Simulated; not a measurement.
**TiO2: geometry relaxation (part 1 of 3)**

The run: geometry relaxation of TiO2 (P1, 30 atoms in the cell). Method and program: DFT PBEsol, scalar-relativistic, plane waves, PAW, no spin polarisation.

The structure derives from a Materials Project entry. It belongs to a series of runs on one base structure; here: the perfect supercell shaken and relaxed.

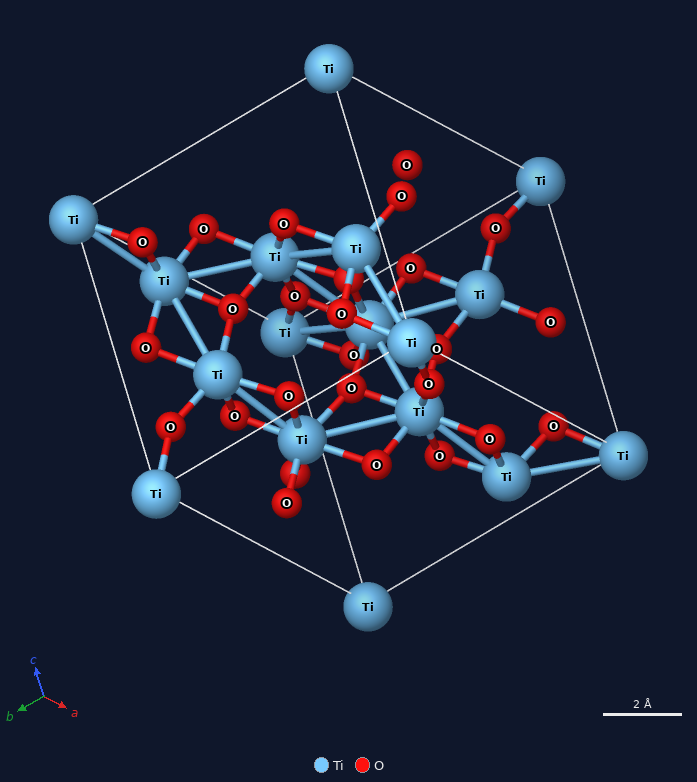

Figure 1. The input geometry (ball-and-stick view of the cell of the calculation, seen at an oblique angle). An atom can appear more than once, as a periodic image. Near neighbours in the periodic cell (some may lie outside the picture): Ti has 6 O at 1.82 to 2.11 Å and 4 Ti at 2.90 to 3.21 Å; O has 3 Ti at 1.82 to 2.11 Å.

Input:
```yaml
crystal:
  lattice:
    - [-5.6531885842, 1.8843961947, -4.7791519191]
    - [-1.8843961947, -5.6531885842, 4.7791519191]
    - [1.8843961947, 5.6531885842, 4.7791519191]
  atoms:
    - { symbol: Ti, position: [0.3929952724, 0.604155928, 0.7921779383] }
    - { symbol: Ti, position: [-0.0054447483, 0.001001345, -0.017081799] }
    - { symbol: Ti, position: [0.8027645644, 0.2034492893, 0.6034080625] }
    - { symbol: Ti, position: [0.6157492878, 0.4109614762, 0.2139531498] }
    - { symbol: Ti, position: [0.1944742611, 0.7950298042, 0.3867210178] }
    - { symbol: Ti, position: [0.7095009141, 0.5455299929, 0.6429834425] }
    - { symbol: Ti, position: [0.2915990644, 0.9361855805, 0.8453065071] }
    - { symbol: Ti, position: [0.0959706836, 0.1512613622, 0.4506625247] }
    - { symbol: Ti, position: [0.8869643796, 0.3471398488, 0.0518672084] }
    - { symbol: Ti, position: [0.4931343783, 0.7560277827, 0.2501879226] }
    - { symbol: O, position: [0.7111882491, 0.7635353145, 0.8675102249] }
    - { symbol: O, position: [0.3050937006, 0.1672881652, 0.0522575531] }
    - { symbol: O, position: [0.1112597089, 0.3732727582, 0.6712504857] }
    - { symbol: O, position: [0.9016133416, 0.5562895988, 0.2506199552] }
    - { symbol: O, position: [0.4913496604, 0.953874076, 0.4471788138] }
    - { symbol: O, position: [0.5957475592, 0.6007516993, 0.3959124373] }
    - { symbol: O, position: [0.1941303267, 0.0058389853, 0.601813226] }
    - { symbol: O, position: [1.0002017043, 0.2070337898, 0.2057175935] }
    - { symbol: O, position: [0.801745454, 0.4037483676, 0.8084798832] }
    - { symbol: O, position: [0.3901533309, 0.810119466, 0.0071934938] }
    - { symbol: O, position: [0.7042318567, 0.3422651197, 0.4402681618] }
    - { symbol: O, position: [0.3069606013, 0.7440310031, 0.6455927325] }
    - { symbol: O, position: [0.1026943273, 0.9496508533, 0.2437738897] }
    - { symbol: O, position: [0.8804248636, 0.1298607008, 0.835545844] }
    - { symbol: O, position: [0.4960243443, 0.5354236139, 0.0391770675] }
    - { symbol: O, position: [0.4074887044, 0.3895548774, 0.6006561574] }
    - { symbol: O, position: [0.9996560213, 0.7973434004, 0.7908174312] }
    - { symbol: O, position: [0.8089148618, 0.9996118588, 0.3918728351] }
    - { symbol: O, position: [0.6006093362, 0.1944563281, 0.9875185396] }
    - { symbol: O, position: [0.2014542175, 0.5838856281, 0.1941050099] }
basis:
  ecutwfc: 420
  xc_grid: 2
kpoints:
  mp_grid: { grid: [2, 2, 2], shift: [0.5, 0.5, 0.5] }
hamiltonian:
  xc: pbesol
scf:
  occupations: { method: gaussian, width: 0.02 }
output:
  forces: true
  stress: false
  eigenvalues: true
relax:
  adjacent_minimum: "off"
  f_tol: 0.03
  max_steps: 25
```

Run on 8 threads of Arm Neoverse V1, 24 GiB of memory available, shared host.

Run as:
```bash
dft run input.yaml --threads 8 --pin off --max-ram 16384MiB --backend cpu --events-out ev --progress --plain --runs-dir out
```

What the program printed:
```
Engine: dft, aarch64-unknown-linux-gnu
Pseudopotentials: kind: paw
Pseudopotential: Ti, paw, valence charge 12, recommended cutoff 420 eV (normal), Ti.paw
Pseudopotential: O, paw, valence charge 6, recommended cutoff 420 eV (normal), O.paw
Functional definition: PBEsol
  exchange = pbesol_x
  correlation = pbesol_c
Crystal: 30 atoms, lattice volume = 339.410 Å³
Basis set: ecut = 420 eV, 6639 PW (Γ), exchange–correlation on 108×108×108 points (8 copies of the dense FFT grid, shifted against one another)
Bands: 150, of which v1, the nominal top of the filled ones, is band 120 counted from 1 (119 counted from 0)
Symmetry: 1 space group operations
Space group: P1 (ITA 1), of the structure as read, at distance tolerance 7.0e-5 Å
k-points: 4 of 8 (time reversal used)
Non-local potential: Ti, projectors of the file, l = 0: 3, l = 1: 2, l = 2: 3, l = 3: 1
Non-local potential: O, projectors of the file, l = 0: 2, l = 1: 2, l = 2: 1
PAW form: soft (Blöchl's): semilocal exchange-correlation on the pseudo side does not see the compensation charge
PAW frozen core: Ti, regenerated for the run's functional, and the local potential with it (the file was generated under x = pbe(κ = 0.804, μ = 0.2195149727645171), c = pbe(β = 0.06672455060314922))
PAW frozen core: O, regenerated for the run's functional, and the local potential with it (the file was generated under x = pbe(κ = 0.804, μ = 0.2195149727645171), c = pbe(β = 0.06672455060314922))
PAW one-centre angular grid: Ti, 590 points (default); XC on 64 Gauss nodes
PAW one-centre angular grid: O, 110 points (default); XC on 64 Gauss nodes
Initial density: superposition of atomic densities (neutral atoms: chi_scale 0, normalization atom), corrected by the library's trained network
Initial wavefunctions: pseudopotential atomic-orbital guess
Functional: x = pbesol(κ = 0.804, μ = 0.12345679012345678), c = pbesol(β = 0.046)
SCF iter   1: F=—  HF=-35997.485901 eV  |F-HF|=—  |Δ(HF+E_count)|=         —  Δρ=1.60e-2  dr2=6.68e-1  ethr=1.77e-3  ⟨swp⟩=5.0  Hψ=2262  notcnv=0  defer=38
preconditioner: auto → Resta (q_TF=auto, 2.575 Å⁻¹)  ε∞=8.0  [insulator: Δε(μ)=1.860 eV  Ē_g=9.628 eV  σ=0.020 eV  W_gap=1.00  n_scr=86 (ndim 8)  ℏωp=25.5 eV  f_vac=0.100  D(μ)=0.00/eV (n_scr^D=0)  ε∞_Penn≈8.0]
SCF iter   2: F=—  HF=-35997.356835 eV  |F-HF|=—  |Δ(HF+E_count)|=   1.29e-1  Δρ=6.77e-3  dr2=1.43e-1  ethr=2.78e-4  ⟨swp⟩=2.0  Hψ=1000  notcnv=0  defer=92
SCF iter   3: F=—  HF=-35997.332030 eV  |F-HF|=—  |Δ(HF+E_count)|=   2.48e-2  Δρ=2.49e-3  dr2=1.62e-2  ethr=5.96e-5  ⟨swp⟩=2.8  Hψ=782  notcnv=0  defer=92
SCF iter   4: F=—  HF=-35997.329539 eV  |F-HF|=—  |Δ(HF+E_count)|=   2.49e-3  Δρ=7.30e-4  dr2=1.72e-3  ethr=6.74e-6  ⟨swp⟩=2.0  Hψ=864  notcnv=0  defer=92
SCF iter   5: F=—  HF=-35997.330004 eV  |F-HF|=—  |Δ(HF+E_count)|=   4.65e-4  Δρ=4.96e-4  dr2=8.19e-4  ethr=7.15e-7  ⟨swp⟩=2.0  Hψ=821  notcnv=0  defer=92
SCF iter   6: F=—  HF=-35997.329966 eV  |F-HF|=—  |Δ(HF+E_count)|=   3.86e-5  Δρ=1.16e-4  dr2=5.13e-5  ethr=3.41e-7  ⟨swp⟩=2.0  Hψ=754  notcnv=0  defer=92
SCF iter   7: F=—  HF=-35997.330015 eV  |F-HF|=—  |Δ(HF+E_count)|=   4.97e-5  Δρ=8.53e-5  dr2=2.59e-5  ethr=9.37e-9  ⟨swp⟩=10.0  Hψ=2597  notcnv=0
SCF iter   8: F=-35997.330018 eV  HF=-35997.330018 eV  |F-HF|=4.76e-8  |Δ(HF+E_count)|=   2.92e-6  Δρ=2.48e-5  dr2=2.12e-6  ethr=9.37e-9  ⟨swp⟩=5.0  Hψ=2148  notcnv=0
SCF 1 converged in 8 iterations: F = -35997.330018 eV  dr2 = 2.12e-6
  greatest PAW one-centre occupation: 0.999 electrons in one spin orbital (limit 2), on the Ti atom at site 3 (counted from 0), in its partial waves of l = 0
relax step   1: F+E_penalty+E_count = -35997.33001818 eV  Δ(F+E_penalty+E_count) = +0.000e0 eV  max|allowed force component| = 2.924e0 eV/Å  Δτ_max = 0.0000 Å  (8 SCF iters, dr2 threshold 2.25e-5 eV, accepted)
Initial density: handed on by an earlier stage of this run
Initial wavefunctions: those handed on with the density
iter 1 solved again at ethr=8.09e-5 eV; its pass at ethr=3.10e-3 eV (dr2=1.94e-1 eV) is discarded
SCF iter   1: F=—  HF=-35998.361156 eV  |F-HF|=—  |Δ(HF+E_count)|=         —  Δρ=8.86e-3  dr2=1.95e-1  ethr=8.09e-5  ⟨swp⟩=1.8  Hψ=1768  notcnv=0  defer=96
preconditioner: auto → Resta (q_TF=auto, 2.575 Å⁻¹)  ε∞=7.9  [insulator: Δε(μ)=2.334 eV  Ē_g=9.726 eV  σ=0.020 eV  W_gap=1.00  n_scr=86 (ndim 8)  ℏωp=25.5 eV  f_vac=0.096  D(μ)=0.00/eV (n_scr^D=0)  ε∞_Penn≈7.9]
SCF iter   2: F=—  HF=-35998.333244 eV  |F-HF|=—  |Δ(HF+E_count)|=   2.79e-2  Δρ=4.12e-3  dr2=3.19e-2  ethr=8.09e-5  ⟨swp⟩=4.2  Hψ=813  notcnv=0  defer=96
SCF iter   3: F=—  HF=-35998.329427 eV  |F-HF|=—  |Δ(HF+E_count)|=   3.82e-3  Δρ=2.16e-3  dr2=9.49e-3  ethr=1.33e-5  ⟨swp⟩=2.0  Hψ=842  notcnv=0  defer=96
SCF iter   4: F=—  HF=-35998.328739 eV  |F-HF|=—  |Δ(HF+E_count)|=   6.87e-4  Δρ=6.11e-4  dr2=1.58e-3  ethr=3.95e-6  ⟨swp⟩=2.0  Hψ=784  notcnv=0  defer=96
SCF iter   5: F=—  HF=-35998.328615 eV  |F-HF|=—  |Δ(HF+E_count)|=   1.25e-4  Δρ=2.78e-4  dr2=3.56e-4  ethr=6.58e-7  ⟨swp⟩=2.0  Hψ=744  notcnv=0  defer=96
SCF iter   6: F=—  HF=-35998.328636 eV  |F-HF|=—  |Δ(HF+E_count)|=   2.19e-5  Δρ=1.55e-4  dr2=9.40e-5  ethr=4.17e-8  ⟨swp⟩=10.0  Hψ=2797  notcnv=0
SCF iter   7: F=-35998.328643 eV  HF=-35998.328643 eV  |F-HF|=4.89e-7  |Δ(HF+E_count)|=   6.82e-6  Δρ=5.38e-5  dr2=1.30e-5  ethr=3.92e-8  ⟨swp⟩=6.0  Hψ=2024  notcnv=0
SCF 2 converged in 7 iterations: F = -35998.328643 eV  dr2 = 1.30e-5
  greatest PAW one-centre occupation: 0.999 electrons in one spin orbital (limit 2), on the Ti atom at site 6 (counted from 0), in its partial waves of l = 0
relax step   2: F+E_penalty+E_count = -35998.32864278 eV  Δ(F+E_penalty+E_count) = -9.986e-1 eV  max|allowed force component| = 1.096e0 eV/Å  Δτ_max = 0.0806 Å  (7 SCF iters, dr2 threshold 1.00e-4 eV, accepted)
SCF iter   1: F=—  HF=-35998.723011 eV  |F-HF|=—  |Δ(HF+E_count)|=         —  Δρ=1.00e-2  dr2=2.55e-1  ethr=9.67e-4  ⟨swp⟩=4.0  Hψ=1182  notcnv=0  defer=96
preconditioner: auto → Resta (q_TF=auto, 2.575 Å⁻¹)  ε∞=7.9  [insulator: Δε(μ)=2.347 eV  Ē_g=9.694 eV  σ=0.020 eV  W_gap=1.00  n_scr=86 (ndim 8)  ℏωp=25.5 eV  f_vac=0.096  D(μ)=0.00/eV (n_scr^D=0)  ε∞_Penn≈7.9]
SCF iter   2: F=—  HF=-35998.668831 eV  |F-HF|=—  |Δ(HF+E_count)|=   5.42e-2  Δρ=5.14e-3  dr2=6.52e-2  ethr=1.06e-4  ⟨swp⟩=3.0  Hψ=956  notcnv=0  defer=96
SCF iter   3: F=—  HF=-35998.653462 eV  |F-HF|=—  |Δ(HF+E_count)|=   1.54e-2  Δρ=2.81e-3  dr2=2.51e-2  ethr=2.72e-5  ⟨swp⟩=3.2  Hψ=839  notcnv=0  defer=96
SCF iter   4: F=—  HF=-35998.648283 eV  |F-HF|=—  |Δ(HF+E_count)|=   5.18e-3  Δρ=6.27e-4  dr2=1.31e-3  ethr=1.05e-5  ⟨swp⟩=2.0  Hψ=864  notcnv=0  defer=96
SCF iter   5: F=—  HF=-35998.648260 eV  |F-HF|=—  |Δ(HF+E_count)|=   2.31e-5  Δρ=3.44e-4  dr2=4.19e-4  ethr=5.45e-7  ⟨swp⟩=2.0  Hψ=813  notcnv=0  defer=96
SCF iter   6: F=—  HF=-35998.648273 eV  |F-HF|=—  |Δ(HF+E_count)|=   1.31e-5  Δρ=1.61e-4  dr2=8.85e-5  ethr=1.74e-7  ⟨swp⟩=2.0  Hψ=760  notcnv=0  defer=96
SCF iter   7: F=-35998.648277 eV  HF=-35998.648277 eV  |F-HF|=5.67e-8  |Δ(HF+E_count)|=   3.53e-6  Δρ=6.53e-5  dr2=1.82e-5  ethr=3.13e-8  ⟨swp⟩=11.0  Hψ=2649  notcnv=0
SCF 3 converged in 7 iterations: F = -35998.648277 eV  dr2 = 1.82e-5
  greatest PAW one-centre occupation: 0.999 electrons in one spin orbital (limit 2), on the Ti atom at site 5 (counted from 0), in its partial waves of l = 0
relax step   3: F+E_penalty+E_count = -35998.64827680 eV  Δ(F+E_penalty+E_count) = -3.196e-1 eV  max|allowed force component| = 3.965e-2 eV/Å  Δτ_max = 0.0855 Å  (7 SCF iters, dr2 threshold 7.50e-5 eV, accepted)
iter 1 solved again at ethr=7.60e-9 eV; its pass at ethr=3.10e-3 eV (dr2=1.83e-5 eV) is discarded
SCF iter   1: F=—  HF=-35998.648275 eV  |F-HF|=—  |Δ(HF+E_count)|=         —  Δρ=6.53e-5  dr2=1.82e-5  ethr=7.60e-9  ⟨swp⟩=1.0  Hψ=1416  notcnv=0
preconditioner: auto → Resta (q_TF=auto, 2.575 Å⁻¹)  ε∞=8.0  [insulator: Δε(μ)=2.330 eV  Ē_g=9.670 eV  σ=0.020 eV  W_gap=1.00  n_scr=86 (ndim 8)  ℏωp=25.5 eV  f_vac=0.096  D(μ)=0.00/eV (n_scr^D=0)  ε∞_Penn≈8.0]
SCF iter   2: F=—  HF=-35998.648280 eV  |F-HF|=—  |Δ(HF+E_count)|=   4.91e-6  Δρ=3.95e-5  dr2=7.68e-6  ethr=7.60e-9  ⟨swp⟩=2.0  Hψ=742  notcnv=0
SCF iter   3: F=—  HF=-35998.648282 eV  |F-HF|=—  |Δ(HF+E_count)|=   2.58e-6  Δρ=2.60e-5  dr2=4.08e-6  ethr=3.20e-9  ⟨swp⟩=2.0  Hψ=732  notcnv=0
SCF iter   4: F=—  HF=-35998.648284 eV  |F-HF|=—  |Δ(HF+E_count)|=   1.97e-6  Δρ=1.24e-5  dr2=6.73e-7  ethr=1.70e-9  ⟨swp⟩=2.0  Hψ=744  notcnv=0
SCF iter   5: F=-35998.648284 eV  HF=-35998.648284 eV  |F-HF|=2.15e-8  |Δ(HF+E_count)|=   1.84e-8  Δρ=5.41e-6  dr2=8.47e-8  ethr=4.17e-11  ⟨swp⟩=4.0  Hψ=2366  notcnv=0
SCF 4 converged in 5 iterations: F = -35998.648284 eV  dr2 = 8.47e-8
relax step   4: F+E_penalty+E_count = -35998.64828437 eV  Δ(F+E_penalty+E_count) = -7.563e-6 eV  max|allowed force component| = 3.990e-2 eV/Å  Δτ_max = 0.0000 Å  (5 SCF iters, accepted)
SCF iter   1: F=—  HF=-35998.650445 eV  |F-HF|=—  |Δ(HF+E_count)|=         —  Δρ=8.52e-4  dr2=1.60e-3  ethr=1.34e-5  ⟨swp⟩=2.0  Hψ=1055  notcnv=0  defer=96
preconditioner: auto → Resta (q_TF=auto, 2.575 Å⁻¹)  ε∞=7.9  [insulator: Δε(μ)=2.331 eV  Ē_g=9.671 eV  σ=0.020 eV  W_gap=1.00  n_scr=86 (ndim 8)  ℏωp=25.5 eV  f_vac=0.096  D(μ)=0.00/eV (n_scr^D=0)  ε∞_Penn≈7.9]
SCF iter   2: F=—  HF=-35998.650134 eV  |F-HF|=—  |Δ(HF+E_count)|=   3.10e-4  Δρ=4.58e-4  dr2=4.95e-4  ethr=6.65e-7  ⟨swp⟩=1.0  Hψ=692  notcnv=0  defer=96
SCF iter   3: F=—  HF=-35998.650010 eV  |F-HF|=—  |Δ(HF+E_count)|=   1.24e-4  Δρ=2.21e-4  dr2=1.61e-4  ethr=2.06e-7  ⟨swp⟩=2.0  Hψ=810  notcnv=0  defer=96
SCF iter   4: F=—  HF=-35998.649987 eV  |F-HF|=—  |Δ(HF+E_count)|=   2.35e-5  Δρ=5.01e-5  dr2=7.24e-6  ethr=6.70e-8  ⟨swp⟩=2.0  Hψ=757  notcnv=0  defer=96
SCF iter   5: F=—  HF=-35998.649756 eV  |F-HF|=—  |Δ(HF+E_count)|=   2.31e-4  Δρ=2.79e-5  dr2=2.55e-6  ethr=3.01e-9  ⟨swp⟩=2.0  Hψ=819  notcnv=0  defer=96
SCF iter   6: F=—  HF=-35998.649756 eV  |F-HF|=—  |Δ(HF+E_count)|=   1.17e-7  Δρ=1.02e-5  dr2=3.67e-7  ethr=1.06e-9  ⟨swp⟩=2.0  Hψ=783  notcnv=0  defer=96
SCF iter   7: F=-35998.649756 eV  HF=-35998.649756 eV  |F-HF|=1.26e-8  |Δ(HF+E_count)|=   4.81e-8  Δρ=5.03e-6  dr2=9.85e-8  ethr=4.17e-11  ⟨swp⟩=9.0  Hψ=2536  notcnv=0
SCF 5 converged in 7 iterations: F = -35998.649756 eV  dr2 = 9.85e-8
  greatest PAW one-centre occupation: 0.999 electrons in one spin orbital (limit 2), on the Ti atom at site 0 (counted from 0), in its partial waves of l = 0
relax step   5: F+E_penalty+E_count = -35998.64975604 eV  Δ(F+E_penalty+E_count) = -1.472e-3 eV  max|allowed force component| = 2.679e-3 eV/Å  Δτ_max = 0.0106 Å  (7 SCF iters, accepted)
```

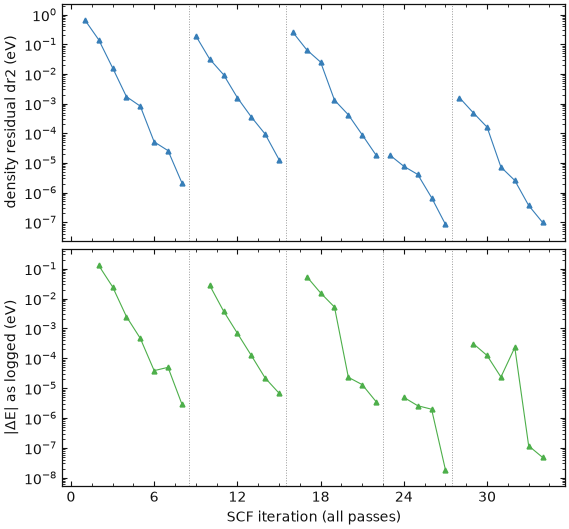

Figure 2. Convergence of the self-consistent field: density residual dr2 and size of the energy change against the SCF iteration. The dotted lines part the SCF passes of the relaxation: geometry steps, rejected trials and re-solves on a re-selected basis. The 5 passes take 5 to 8 iterations each, 34 in all.

The PBEsol relaxation behind this (30 atoms in its input) took 27 s on 8 threads of Arm Neoverse V1. The machine was shared with other jobs. The program was a development build.
